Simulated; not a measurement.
# V_B-V_O (+1) in a 80-atom cell of GaBO3 (R-3c), part 2 of 2

How does the lattice of GaBO3 (R-3c) respond to V_B-V_O at charge +1, and which states lie at the filling edge? The model is a cell of 80 host atoms with 1 B and 1 O taken out.

Plane-wave PAW DFT, PBEsol; relaxation and single points of a defect supercell at fixed charge in a uniform background.

So far: Set-up; Relaxation, PBEsol.

## 2. Relaxation, PBEsol (continued)

Level of this step: plane-wave PAW DFT, PBEsol; relaxation of all atoms of a defect supercell at fixed charge in a uniform background.

Relaxation path:

| step | energy less that of the first step (eV) | largest force component (eV/Å) |
| --- | --- | --- |
| 1 | 0.0000 | 3.4128 |
| 2 | -2.1041 | 1.8094 |
| 3 | -2.9627 | 0.2511 |
| 4 | -2.9917 | 0.1083 |
| 5 | -2.9981 | 0.0407 |
| 6 | -2.9990 | 0.0167 |

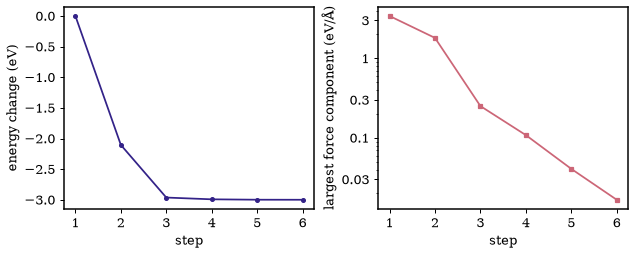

Energy and largest force along the relaxation.

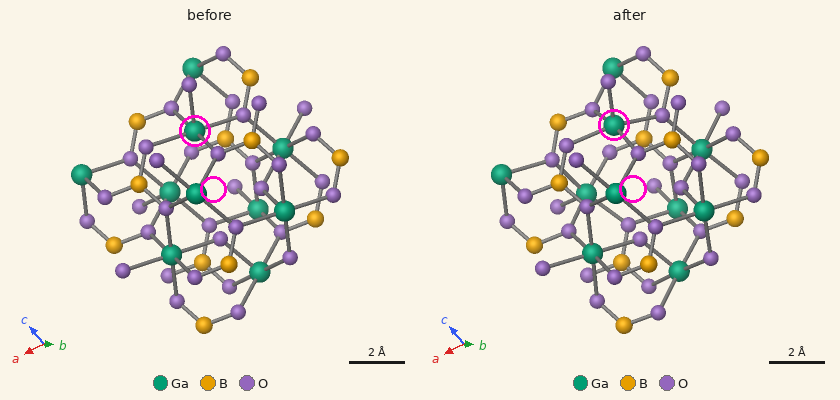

Before and after: the atoms that start within 5 Å of the centre. Ga70, which moves most, is ringed if it is among them. A ring with no atom in it marks the empty centre.

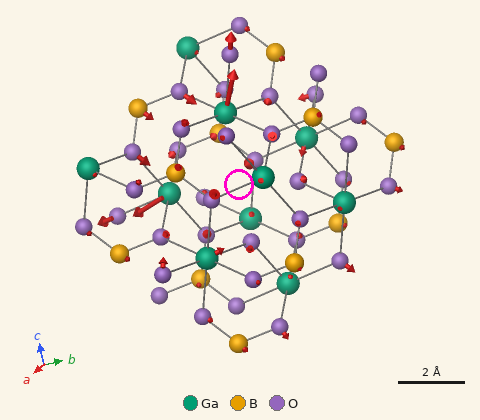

Displacements in the relaxation from the typed sites near the centre, exaggerated, the mean shift taken out; the longest in the cell stands for 0.25 Å. A ring marks the centre wherever it is empty.

The atoms that moved most (Å, from the sites as typed, ahead of the random displacement, the mean shift of all atoms taken out):

| atom | dx | dy | dz | length |
| --- | --- | --- | --- | --- |
| Ga70 | -0.103 | -0.156 | 0.161 | 0.247 |
| Ga41 | 0.186 | 0.012 | -0.161 | 0.246 |
| O38 | -0.035 | -0.080 | 0.083 | 0.121 |
| O47 | 0.087 | -0.011 | -0.083 | 0.121 |
| O28 | 0.057 | 0.017 | 0.074 | 0.095 |
| O66 | -0.044 | -0.040 | -0.073 | 0.095 |
| O15 | -0.043 | 0.081 | 0.023 | 0.094 |
| O46 | -0.049 | 0.077 | -0.023 | 0.094 |

The largest force component ends at 0.0167 eV/Å, within the tolerance of 0.02 eV/Å. The energy fell by 3.00 eV, counted from the randomly displaced start.

Neighbours of the ideal centre at the end:

| atom | distance (Å) |
| --- | --- |
| O25 | 1.851 |
| O75 | 1.858 |
| Ga41 | 2.618 |
| Ga70 | 2.619 |
| O28 | 2.623 |
| O66 | 2.628 |
| O68 | 2.721 |
| O48 | 2.725 |

## 3. Single point

Defect states can disperse in a cell of this size, so the energy is taken again at a 2×2×2 shifted mesh, on the relaxed structure. This run also reports how far each state near the gap is spread, and the spin density at the nuclei.

The sampling is now a 2×2×2 shifted mesh.

qp1_M2.point/input.yaml

```yaml
crystal:
  checkpoint: "../qp1_M2.relax.run"
  host: checkpoint
total_charge: 1
basis:
  ecutwfc: 420
  xc_grid: 2
hamiltonian:
  xc: pbesol
kpoints:
  mp_grid: { grid: [2, 2, 2], shift: [0.5, 0.5, 0.5] }
magnetization:
  spin_polarized: true
  initial_magnetization: 2
  spin_locking: { lock_magnetization: hard }
scf:
  occupations: { method: fermi_dirac, width: 0.01 }
  max_iter: 60
output:
  forces: true
  eigenvalues: true
  charged_corrections:
    epsilon: [3.9, 3.9, 3.48]
    static_epsilon: [10.39, 10.39, 11.08]
    defect_position: [0.625, 0.549731, 0.200269]
  eigenstates: { localisation: true }
  populations: true
  efg: {}
checkpoint:
  read: "../qp1_M2.relax.run"
  write: "../qp1_M2.point.run"
  compress: false
  write_wavefunctions: false
  write_every: 100000
```

Launch:

```
dft run input.yaml --threads 4 --pin off --max-ram 14131MiB --backend cpu --events-out ev --progress --plain --runs-dir out
```

Numbers of over 12 decimals in the logs are rounded to 6 here.

The program printed:

```text
[...]
crystal.checkpoint: the structure is that of <dir>, a `relax` run, at its step 6: its result, under pbesol at a charge of 1 e; 78 atoms read, 0 with a starting moment; crystal.structure_sha256 for this input is
[...]
Crystal: 78 atoms, lattice volume = 688.139 Å³
Basis set: ecut = 420 eV, 13447 PW (Γ), exchange–correlation on 150×150×150 points (8 copies of the dense FFT grid, shifted against one another)
Bands: 346, of which v1, the nominal top of the filled ones, is band 267 counted from 1 (266 counted from 0)
Symmetry: 1 space group operations
[...]
k-points: 4 of 8 (time reversal used)
[...]
Stability of the state it starts from, as read at its close in the collinear treatment: not read negative (Ritz values of 1 − χ₀K, real part plus size of imaginary part, from 0.72 to 0.90, by its mixing steps under no symmetry); [...]
Starting moments: Σ|m| = 2 μB on 78 of 78 sites; this step starts from the density that it was given
[...]
iter 1 solved again at ethr=2.29e-6 eV; its pass at ethr=3.10e-3 eV (dr2=1.22e-2 eV) is discarded
[...]
SCF iter  13: F=-88594.773951 eV  HF=-88594.773951 eV  |F-HF|=3.48e-9  |Δ(HF+E_count)|=   3.81e-9  Δρ=8.13e-7 (↑3.65e-7 ↓8.13e-7)  dr2=7.43e-9  dr2_m=9.10e-10  M=2.000 μB ∫|m|=2.133 μB  ethr=1.87e-11  ⟨swp⟩=5.0  Hψ=7929  notcnv=0
SCF 1 converged in 13 iterations: F = -88594.773951 eV  dr2 = 7.43e-9
[...]
SCF converged after 13 iterations
[...]
Magnetization: 2.0000 μB (268.0000 up, 266.0000 down)
Absolute magnetization: 2.1323 μB (∫|ρ↑−ρ↓|, with the PAW one-centre terms)
[...]
Per-site moments (μB) at R_I (Å): [(0.000105247, 0.816731), (-3.717278642573798e-5, 0.805853), (-0.000327689, 0.568522), [... 75 left out ...]
Free energy (F): -88594.773951 eV
[...]
Internal energy: -88594.767112 eV  (E = F + TS)
E sigma→0 (E₀):  -88594.770531 eV
Entropy (-TS):   -0.006839 eV (-0.088 meV/atom)
Fermi energy:    7.710170 (↑ 9.222827, ↓ 7.710170) eV
[...]
--- Forces (eV/Å), atoms counted from 1 ---
  atom   1  Ga     0.02010962    -0.00969737    -0.00237622
  atom   2  Ga    -0.01660360     0.01935348    -0.01302123
  [... 22 atoms left out ...]
  atom  25  O     -0.04335638     0.18189634    -0.04009113
  [... 1 atom left out ...]
  atom  27  O     -0.05758977    -0.08319735    -0.01459476
  atom  28  O      0.01631241    -0.03491390     0.01734771
  [... 12 atoms left out ...]
  atom  41  Ga    -0.01897782     0.01616942     0.00352364
  [... 3 atoms left out ...]
  atom  45  O      0.09529127     0.01232483     0.01758764
  [... 2 atoms left out ...]
  atom  48  O      0.03722369     0.00972423    -0.03712820
  [... 17 atoms left out ...]
  atom  66  O      0.01691330    -0.03146281    -0.01764565
  [... 1 atom left out ...]
  atom  68  O     -0.02956862    -0.02693393     0.02623371
  [... 1 atom left out ...]
  atom  70  Ga    -0.00145948     0.02764934    -0.00637395
  [... 4 atoms left out ...]
  atom  75  O     -0.14029094     0.11831338     0.03775320
  [... 3 atoms left out ...]
  max |Σ_I F_I| component: 1.87e-5 eV/Å
--- PAW observables at the nuclei: V_zz in 10²¹ V/m², potentials from the cell's mean, atoms counted from 1 ---
  [... 48 lines on atoms farther from the defect left out ...]
  atom  25  O  V_zz =    +6.217569   η = 0.3024   by run symmetry: allowed
            electrostatic potential = -623.171173 V   contact ρ = 2147.660692 e/Å³   contact ρ_s (e/Å³): all electrons +0.676783, valence +1.905010
  [... 2 lines on atoms farther from the defect left out ...]
  atom  27  O  V_zz =    -9.759926   η = 0.1614   by run symmetry: allowed
[...]
atom  28  O  V_zz =    -8.724392   η = 0.1257   by run symmetry: allowed
[...]
atom  41  Ga V_zz =    +5.232735   η = 0.2279   by run symmetry: allowed
[...]
atom  45  O  V_zz =    -9.738329   η = 0.1674   by run symmetry: allowed
[...]
atom  48  O  V_zz =    -7.904312   η = 0.2798   by run symmetry: allowed
[...]
atom  66  O  V_zz =    -8.716856   η = 0.1260   by run symmetry: allowed
[...]
atom  68  O  V_zz =    -7.694011   η = 0.2913   by run symmetry: allowed
[...]
atom  70  Ga V_zz =    +5.205344   η = 0.2233   by run symmetry: allowed
[...]
atom  75  O  V_zz =    +6.843176   η = 0.3639   by run symmetry: allowed
[...]
F Makov-Payne    = n/a  (the rows are of the electrons' constant alone; dft place-levels tells what screens the charge)
[...]
--- Band table (eV; the first three rows and the last of 8) ---
[...]
[... further k-points left out ...]
--- Löwdin populations: 78 sites ---
  site symbol       q [e]    m [muB]
     0     Ga     11.9588    -0.0004
     1     Ga     11.9592    -0.0007
  [... 22 atoms left out ...]
    24      O      6.3630     0.8280
  [... 1 atom left out ...]
    26      O      6.4802     0.0148
    27      O      6.4757     0.0003
  [... 12 atoms left out ...]
    40     Ga     11.9236    -0.0028
  [... 3 atoms left out ...]
    44      O      6.4800     0.0148
  [... 2 atoms left out ...]
    47      O      6.4550     0.0520
  [... 17 atoms left out ...]
    65      O      6.4756     0.0003
  [... 1 atom left out ...]
    67      O      6.4536     0.0577
  [... 1 atom left out ...]
    69     Ga     11.9239    -0.0029
  [... 4 atoms left out ...]
    74      O      6.3705     0.8095
  [... 3 atoms left out ...]
  spilling = 0.004386 (of n_electrons = 534.000000)
```

Run time: 3.9 min. Hardware: 4 threads of Arm Neoverse V1, shared host; peak memory 4.9 GiB; 15 min of CPU time.

Under PBEsol at a 2×2×2 shifted mesh the largest force component on this structure is 0.18 eV/Å, so it isn't at rest in these settings.

States next to the filling edge at the first k-point, on the run's own zero (eigenstates.tsv). The participation number counts the atoms that a state is spread over, of 78; bands count from 0.

| spin | band | energy (eV) | occupation | participation | largest share on | share |
| --- | --- | --- | --- | --- | --- | --- |
| down | 260 | 7.175 | 1.00 | 29.8 | O7 | 0.09 |
| down | 261 | 7.210 | 1.00 | 30.3 | O64 | 0.06 |
| down | 262 | 7.224 | 1.00 | 33.8 | O19 | 0.06 |
| down | 263 | 7.236 | 1.00 | 33.2 | O57 | 0.06 |
| down | 264 | 7.266 | 1.00 | 30.2 | O40 | 0.07 |
| down | 265 | 7.667 | 0.99 | 4.6 | O75 | 0.35 |
| down | 266 | 7.722 | 0.23 | 4.5 | O25 | 0.35 |
| down | 267 | 8.372 | 0.00 | 3.2 | O75 | 0.40 |
| down | 268 | 11.199 | 0.00 | 29.6 | Ga41 | 0.11 |
| down | 269 | 11.957 | 0.00 | 52.5 | Ga41 | 0.04 |
| down | 270 | 12.633 | 0.00 | 24.5 | Ga41 | 0.12 |
| up | 262 | 7.164 | 1.00 | 37.2 | O26 | 0.05 |
| up | 263 | 7.166 | 1.00 | 22.5 | O7 | 0.12 |
| up | 264 | 7.202 | 1.00 | 38.3 | O64 | 0.05 |
| up | 265 | 7.223 | 1.00 | 22.5 | O74 | 0.10 |
| up | 266 | 7.245 | 1.00 | 28.7 | O76 | 0.07 |
| up | 267 | 7.263 | 1.00 | 32.7 | O40 | 0.05 |
| up | 268 | 11.181 | 0.00 | 30.3 | Ga41 | 0.10 |
| up | 269 | 11.945 | 0.00 | 52.5 | Ga41 | 0.05 |
| up | 270 | 12.610 | 0.00 | 26.1 | Ga41 | 0.12 |
| up | 271 | 12.766 | 0.00 | 25.0 | Ga70 | 0.12 |
| up | 272 | 13.126 | 0.00 | 32.7 | Ga61 | 0.08 |

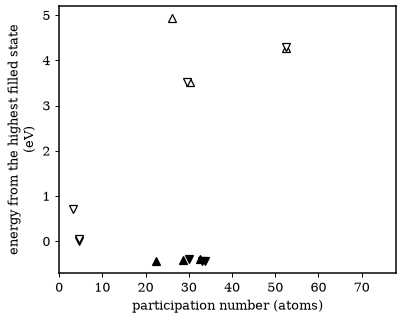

States next to the filling edge at the first k-point: energy against spread. Filled marks are occupied, open marks empty; triangles up and down are the spins.

Löwdin populations of the atoms near the centre, and their excess over far atoms of the same element, which can also hold differences between inequivalent host sites (the log counts sites from 0):

| atom | distance from the centre (Å) | electrons | excess |
| --- | --- | --- | --- |
| O25 | 1.85 | 6.363 | -0.117 |
| O75 | 1.86 | 6.371 | -0.109 |
| Ga41 | 2.62 | 11.924 | -0.036 |
| Ga70 | 2.62 | 11.924 | -0.036 |
| O28 | 2.62 | 6.476 | -0.004 |
| O66 | 2.63 | 6.476 | -0.004 |
| O68 | 2.72 | 6.454 | -0.026 |
| O48 | 2.72 | 6.455 | -0.025 |

The largest moments in the atoms' spheres: O25 0.70, O75 0.68, O68 0.04, O48 0.03, O78 0.03, O67 0.03 μB.

Contact couplings A = (2/3) μ0 ge μB gN μN ρs / (2S h), for each element's most abundant magnetic isotope:

| atom | isotope | distance from the centre (Å) | contact spin density (e/Å³) | A (MHz) |
| --- | --- | --- | --- | --- |
| Ga42 | 69Ga | 3.46 | -0.634 | -50.6 |
| Ga69 | 69Ga | 3.46 | -0.630 | -50.2 |
| Ga22 | 69Ga | 2.94 | -0.483 | -38.5 |
| Ga21 | 69Ga | 2.94 | -0.478 | -38.1 |
| O25 | 17O | 1.85 | 0.677 | -30.4 |
| O75 | 17O | 1.86 | 0.665 | -29.9 |
| Ga70 | 69Ga | 2.62 | -0.0630 | -5.0 |
| Ga41 | 69Ga | 2.62 | -0.0594 | -4.7 |
| Ga61 | 69Ga | 3.58 | -0.0516 | -4.1 |
| Ga60 | 69Ga | 3.59 | -0.0512 | -4.1 |

From the caveats of place-levels on the PBEsol run of this state at a 2×2×2 shifted mesh, each cut to its opening words:

- charge +1 (2 μB): it parts from the run at its places by a charge that spreads by about 1.6 Å along one vector (1.3 Å or more is wide), by its potential at epsilon [3.9, 3.9, [...]
- charge +1 (2 μB): its displacements don't fall off away from the defect: farther atoms stand 0.046 Å off the host's places

## 4. What came out

* charge: +1
* total moment: 2.00 μB, locked in the input
* energy over the lowest state of this charge, uncorrected: 0.89 eV
* energy gained in the first finished relaxation of this state as set up: 3.00 eV, from the randomly displaced start
* largest displacement from the ideal sites: 0.25 Å
* atoms nearest to the centre: O 1.85, O 1.86, Ga 2.62, Ga 2.62, O 2.62, O 2.63 Å
* correction by place-levels, image charge and alignment (PBEsol): -0.16 eV
* states at the filling edge: filled in part
* largest moment in an atom's sphere: 0.70 μB on O25; 1 other comes within a tenth of that

At charge +1 the cell relaxes by 3.00 eV from its start (a figure that depends in part on that start) in its first finished relaxation; after the last one (PBEsol) atoms stand up to 0.25 Å from the ideal sites. place-levels (PBEsol) holds charge +1 at 0 μB (lowest) and 2 μB (0.90 eV over the lowest), and puts (+1/0) at 1.29 eV above the valence top, with a gap of 4.17 eV. Another run of this charge, with another spin or start, lies 0.89 eV lower under PBEsol at a 2×2×2 shifted mesh, so this is not the ground state. The energy fell by 2.999 eV from the randomly displaced start; against the sites as typed, Ga70 ends farthest off, by 0.25 Å, once the mean shift is taken out. Under PBEsol at a 2×2×2 shifted mesh, some levels at the filling edge are filled in part, under a smearing of 0.01 eV. What this leaves open: PBEsol makes the gap too small and tends to spread out bound carriers; force components of up to 0.18 eV/Å remain in a run at the final settings.

[Logs are printed without paths, hosts, clocks, repeated set-up lines and the standing remarks that a program may print on its own settings, such as how far it seeks lower states.]

[Hosts, paths, dates, database ids (printed as entryN), source tags and the programs' standing remarks are cut or masked in the printed files.]

[A defect's name tells the site on which it was built; relaxed atoms can leave that site.]

[For some hosts the program warned that the k-mesh of the response run may be too coarse for force constants and the static dielectric constant; such warnings are not shown here.]
